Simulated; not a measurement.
HF: geometry relaxation

System: HF.
Method: RKS PBE0-D4/def2-TZVP.

Figures and captions count atoms from 1; the log counts them from 0 in places.

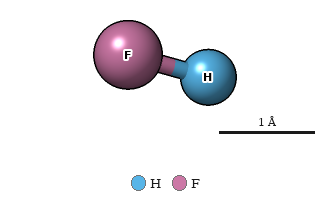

Fig. 1: The starting structure (ball-and-stick view, seen at a tilt).

Input file
```yaml
crystal:
  periodic: [false, false, false]
  atoms:
    - {symbol: H, position_ang: [0.552542, -0.148505, 1.428870]}
    - {symbol: F, position_ang: [1.418755, 0.076907, 1.720245]}
basis:
  gaussian: {orbitals: def2-TZVP}
hamiltonian: {xc: pbe0, dispersion: d4}
relax: {f_tol: 0.005, max_steps: 200}
```

Launched with:
```bash
dft run in.yaml --threads 8 --pin off --events-out ev --progress --plain --max-ram 19148MiB
```

Log
```
Functional definition: PBE0
  name "PBE0"
  cite "Adamo & Barone, J. Chem. Phys. 110, 6158 (1999) doi:10.1063/1.478522"
  cite "Perdew, Burke & Ernzerhof, Phys. Rev. Lett. 77, 3865 (1996) doi:10.1103/PhysRevLett.77.3865"
  parent pbe
  parameter a = 0.25
  parameter kappa = 0.804
  parameter beta = 0.06672455060314922
  exchange = (1 - a)*pbe_x(kappa = kappa, mu = beta*pi^2/3) + a*exact_x
  correlation = pbe_c(beta = beta)
200 factors; their error is unknown
mean field evaluation 1: about -2730.4060 eV, gradient 3.1e1 eV
mean field evaluation 2: about -2729.0663 eV, gradient 4.6e1 eV
mean field evaluation 4: about -2731.7760 eV, gradient 1.3e-1 eV
mean field evaluation 8: about -2731.7887 eV, gradient 1.1e-2 eV
mean field -2731.78867744 eV, -100.3913822229 hartree, gradient 6.8e-6 eV, S^2 0.000000; 0 other end points of the search recorded, 0 dependent functions left out
the calculation of the forces begins
reference -2731.78868618 eV, -100.3913825442 hartree; 5, 5 occupied and 32, 32 virtual orbitals, 200 factors
relax step   1: F+E_penalty+E_count = -2731.79019768 eV  Δ(F+E_penalty+E_count) = +0.000e0 eV  max|allowed force component| = 1.099e0 eV/Å  Δτ_max = 0.0000 Å  (21 SCF iters, accepted)
these checks for a lower state are left out or cut short: starts, cluster_reference, orbital_swaps, neighbouring_geometries, increment
200 factors; their error is unknown
mean field evaluation 16: about -2731.7884 eV, gradient 3.0e-3 eV
mean field -2731.80107765 eV, -100.3918379223 hartree, gradient 2.4e-5 eV, S^2 0.000000; 0 other end points of the search recorded, 0 dependent functions left out
the calculation of the forces begins
reference -2731.80108615 eV, -100.3918382348 hartree; 5, 5 occupied and 32, 32 virtual orbitals, 200 factors
relax step   2: F+E_penalty+E_count = -2731.80259243 eV  Δ(F+E_penalty+E_count) = -1.239e-2 eV  max|allowed force component| = 2.499e-1 eV/Å  Δτ_max = 0.0083 Å  (25 SCF iters, accepted)
these checks for a lower state are left out or cut short: starts, cluster_reference, orbital_swaps, neighbouring_geometries, increment
200 factors; their error is unknown
mean field -2731.80169806 eV, -100.3918607219 hartree, gradient 2.5e-5 eV, S^2 0.000000; 0 other end points of the search recorded, 0 dependent functions left out
the calculation of the forces begins
reference -2731.80170649 eV, -100.3918610318 hartree; 5, 5 occupied and 32, 32 virtual orbitals, 200 factors
relax step   3: F+E_penalty+E_count = -2731.80321127 eV  Δ(F+E_penalty+E_count) = -6.188e-4 eV  max|allowed force component| = 1.433e-2 eV/Å  Δτ_max = 0.0024 Å  (25 SCF iters, accepted)
these checks for a lower state are left out or cut short: starts, cluster_reference, orbital_swaps, neighbouring_geometries, increment
200 factors; their error is unknown
mean field evaluation 32: about -2731.7890 eV, gradient 2.0e-5 eV
mean field -2731.80169945 eV, -100.3918607731 hartree, gradient 2.5e-5 eV, S^2 0.000000; 0 other end points of the search recorded, 0 dependent functions left out
the calculation of the forces begins
reference -2731.80170789 eV, -100.3918610833 hartree; 5, 5 occupied and 32, 32 virtual orbitals, 200 factors
relax step   4: F+E_penalty+E_count = -2731.80321279 eV  Δ(F+E_penalty+E_count) = -1.519e-6 eV  max|allowed force component| = 6.990e-3 eV/Å  Δτ_max = 0.0002 Å  (25 SCF iters, accepted)
these checks for a lower state are left out or cut short: starts, cluster_reference, orbital_swaps, neighbouring_geometries, increment
200 factors; their error is unknown
mean field -2731.80169997 eV, -100.3918607921 hartree, gradient 2.5e-5 eV, S^2 0.000000; 0 other end points of the search recorded, 0 dependent functions left out
the calculation of the forces begins
reference -2731.80170840 eV, -100.3918611022 hartree; 5, 5 occupied and 32, 32 virtual orbitals, 200 factors
relax step   5: F+E_penalty+E_count = -2731.80321326 eV  Δ(F+E_penalty+E_count) = -4.754e-7 eV  max|allowed force component| = 3.096e-6 eV/Å  Δτ_max = 0.0001 Å  (25 SCF iters, accepted)
200 factors; their error is unknown
mean field evaluation 64: about -2731.8017 eV, gradient 1.7e-4 eV
```

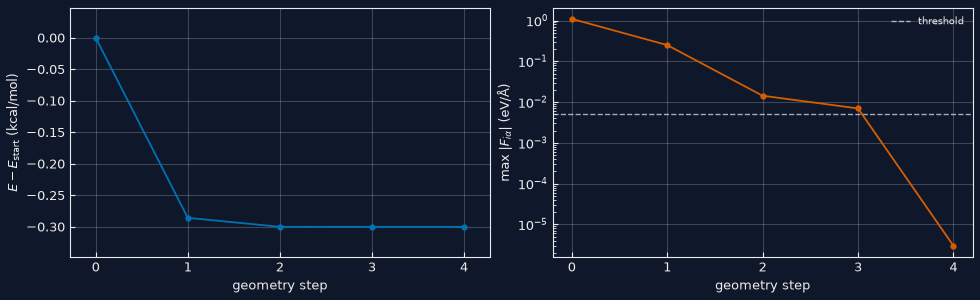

Fig. 2: Progress of the relaxation, step by step (the first geometry is step 0 here and step 1 in the log). Over 4 geometry steps the energy falls by 0.30 kcal/mol. The largest force component goes from 1.1 to under 0.0001 eV/Å. The largest moves after the best rigid fit, 0.011 Å, are those of H1 and F2. Largest moves by element: F 0.011 Å, H 0.011 Å. Among the contacts that change: H1–F2 0.941 → 0.920 Å. (Atoms are counted from 1 in the order of the input.)

```
mean field -2731.80169997 eV, -100.3918607921 hartree, gradient 2.5e-5 eV, S^2 0.000000; 1 other end points of the search recorded, 0 dependent functions left out
the calculation of the forces begins
reference -2731.80170840 eV, -100.3918611022 hartree; 5, 5 occupied and 32, 32 virtual orbitals, 200 factors
Total energy: -2731.80322170 eV, -100.3919167147 hartree
Atom 0 at     0.562315    -0.145962     1.432158 Å, force     0.000003     0.000001     0.000001 eV/Å
Atom 1 at     1.408982     0.074364     1.716957 Å, force    -0.000003    -0.000001    -0.000001 eV/Å
Dipole moment:    -0.368853    -0.095986    -0.124074 e Å
```

Trajectory as extended XYZ (Å, eV, eV/Å), 5 frames, from step=1 to step=5
```
2
Properties=species:S:1:pos:R:3:forces:R:3 step=1 energy=-2731.79020
H     0.5525   -0.1485    1.4289    1.0994   0.2861   0.3698
F     1.4188    0.0769    1.7202   -1.0994  -0.2861  -0.3698
2
Properties=species:S:1:pos:R:3:forces:R:3 step=2 energy=-2731.80259
H     0.5602   -0.1465    1.4315    0.2499   0.0650   0.0841
F     1.4111    0.0749    1.7177   -0.2499  -0.0650  -0.0841
2
Properties=species:S:1:pos:R:3:forces:R:3 step=3 energy=-2731.80321
H     0.5624   -0.1459    1.4322   -0.0143  -0.0037  -0.0048
F     1.4089    0.0743    1.7169    0.0143   0.0037   0.0048
2
Properties=species:S:1:pos:R:3:forces:R:3 step=4 energy=-2731.80321
H     0.5623   -0.1460    1.4321    0.0070   0.0018   0.0024
F     1.4090    0.0744    1.7170   -0.0070  -0.0018  -0.0024
2
Properties=species:S:1:pos:R:3:forces:R:3 step=5 energy=-2731.80321
H     0.5623   -0.1460    1.4322    0.0000   0.0000   0.0000
F     1.4090    0.0744    1.7170    0.0000   0.0000   0.0000
```

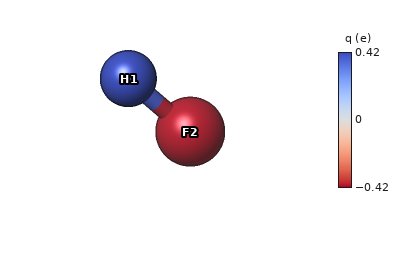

Fig. 3: Mulliken charges, as the colour of each atom (ball-and-stick view, seen at an oblique angle; atoms are numbered from 1 in the order of the input). By element: H +0.40 and F −0.40 e.

Key numbers

| quantity | value |
| --- | --- |
| outcome | converged |
| total energy | −2731.8032 eV |
| mean-field energy | −2731.8017 eV |
| dispersion energy | −0.0015 eV |
| SCF solution under orbital rotations | stable |
| largest force (length of the vector) at the end | under 0.001 eV/Å |
| dipole moment | 1.93 D |
| hardware | 8 threads of Arm Neoverse V2, 23 GiB of memory available, shared host |
| peak memory | 0.6 GiB |
